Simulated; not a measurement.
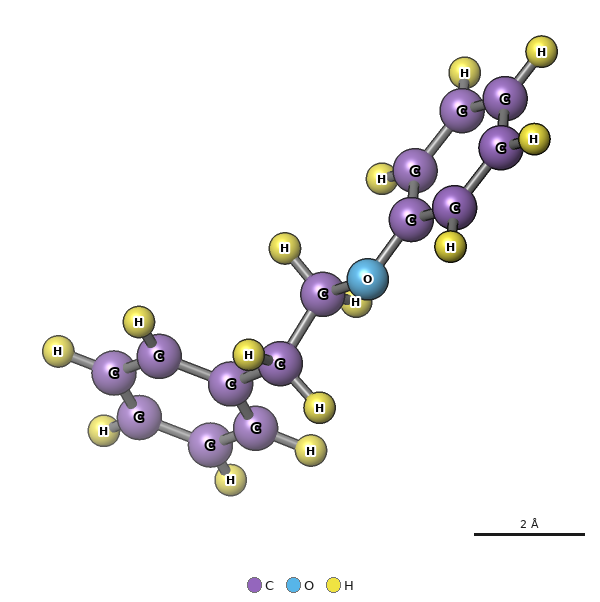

The structure (ball-and-stick view, seen at a tilt). Bond lengths as drawn: C–C 1.39 to 1.52 Å, C–H 1.09 to 1.11 Å and C–O 1.36 to 1.42 Å.

# Run report: C14H14O (charge +1), single-point calculation

The run: single-point calculation of C14H14O, charge +1, multiplicity 2. Method and program: UKS PBE-D4/def2-SVP.

The geometry comes from this level: r2SCAN-D4/def2-SVP.

Input
```yaml
crystal:
  periodic: [false, false, false]
  atoms:
    - {symbol: C, position_ang: [-4.738106, 1.236342, 0.207344]}
    - {symbol: C, position_ang: [-4.256926, 0.663833, -0.974142]}
    - {symbol: C, position_ang: [-3.109110, -0.133159, -0.950179]}
    - {symbol: C, position_ang: [-2.423894, -0.372702, 0.251762]}
    - {symbol: C, position_ang: [-1.157225, -1.188544, 0.266672]}
    - {symbol: C, position_ang: [0.068673, -0.314547, 0.038537]}
    - {symbol: O, position_ang: [1.206797, -1.155413, 0.068737]}
    - {symbol: C, position_ang: [2.433015, -0.601612, -0.111536]}
    - {symbol: C, position_ang: [3.520946, -1.491274, -0.069528]}
    - {symbol: C, position_ang: [4.817585, -1.015160, -0.243619]}
    - {symbol: C, position_ang: [5.052953, 0.349352, -0.461904]}
    - {symbol: C, position_ang: [3.969694, 1.227924, -0.503217]}
    - {symbol: C, position_ang: [2.658409, 0.766960, -0.329215]}
    - {symbol: C, position_ang: [-2.913597, 0.213732, 1.429840]}
    - {symbol: C, position_ang: [-4.061105, 1.011270, 1.409944]}
    - {symbol: H, position_ang: [-5.639876, 1.855617, 0.191241]}
    - {symbol: H, position_ang: [-4.783987, 0.830906, -1.918457]}
    - {symbol: H, position_ang: [-2.742889, -0.589517, -1.876606]}
    - {symbol: H, position_ang: [-1.181653, -1.962545, -0.517947]}
    - {symbol: H, position_ang: [-1.037759, -1.707072, 1.232156]}
    - {symbol: H, position_ang: [0.138846, 0.463411, 0.824290]}
    - {symbol: H, position_ang: [-0.004875, 0.205541, -0.936994]}
    - {symbol: H, position_ang: [3.315975, -2.551369, 0.101719]}
    - {symbol: H, position_ang: [5.656177, -1.717478, -0.209397]}
    - {symbol: H, position_ang: [6.072274, 0.720520, -0.598301]}
    - {symbol: H, position_ang: [4.137485, 2.296228, -0.671765]}
    - {symbol: H, position_ang: [1.829045, 1.475744, -0.365563]}
    - {symbol: H, position_ang: [-2.393077, 0.030983, 2.376564]}
    - {symbol: H, position_ang: [-4.433804, 1.452059, 2.339583]}
basis:
  gaussian: {orbitals: def2-SVP, initial_orbitals: start.molden}
total_charge: 1
magnetization: {spin_polarized: true, initial_magnetization: 1}
hamiltonian: {xc: pbe, dispersion: d4}
scf: {omitted_lower_state_checks: [starts]}
output: {orbitals: {seedname: orbitals}}
```

Launch command:
```bash
dft run in.yaml --threads 4 --pin off --events-out ev --progress --plain --max-ram 6963MiB
```

Log
```
Functional definition: PBE
  name "PBE"
  cite "Perdew, Burke & Ernzerhof, Phys. Rev. Lett. 77, 3865 (1996) doi:10.1103/PhysRevLett.77.3865"
  parent pbe
  parameter kappa = 0.804
  parameter beta = 0.06672455060314922
  exchange = pbe_x(kappa = kappa, mu = beta*pi^2/3)
  correlation = pbe_c(beta = beta)
these checks for a lower state are left out or cut short: starts
3167 factors; their error is unknown
mean field evaluation 1: about -16752.1486 eV, gradient 6.9e0 eV
mean field evaluation 2: about -16752.3601 eV, gradient 2.7e-1 eV
mean field evaluation 4: about -16752.1598 eV, gradient 1.8e-2 eV
mean field evaluation 8: about -16752.1598 eV, gradient 6.8e-5 eV
mean field -16752.15984429 eV, -615.6305192560 hartree, gradient 2.2e-6 eV, S^2 0.753239; 0 other end points of the search recorded, 0 dependent functions left out
reference -16752.15990432 eV, -615.6305214621 hartree; 53, 52 occupied and 227, 228 virtual orbitals, 3167 factors
Total energy: -16753.00093032 eV, -615.6614285975 hartree
Checks for a lower state left out: starts
```

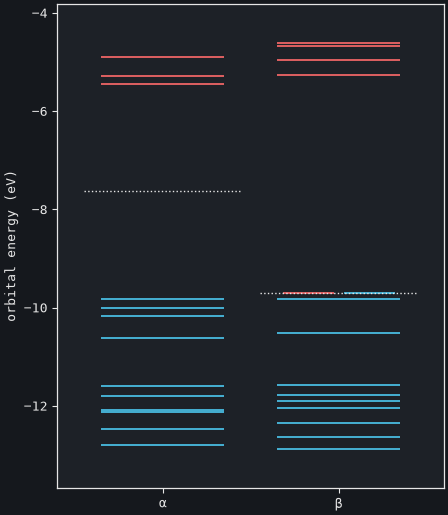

Orbital energies near the frontier for α and β spins; the dotted line parts filled from empty levels, and levels within 0.02 eV of each other stand side by side. α: highest filled −9.82 eV, lowest empty −5.45 eV, 4.37 eV apart; β: highest filled −9.70 eV, lowest empty −9.70 eV, 0.00 eV apart.

Results in brief

| quantity | value |
| --- | --- |
| outcome | converged |
| total energy | −16753.0009 eV |
| mean-field energy | −16752.1599 eV |
| dispersion energy | −0.8410 eV |
| ⟨S²⟩ | 0.753 |
| SCF solution under orbital rotations | stable |
| HOMO (either spin) | −9.70 eV |
| LUMO (either spin) | −9.70 eV |
| hardware | 4 threads of Intel Xeon @ 2.50GHz, 180 GiB of memory available, shared host |
| wall time | 49 s (CPU time 2.9 min) |
| peak memory | 1.4 GiB |
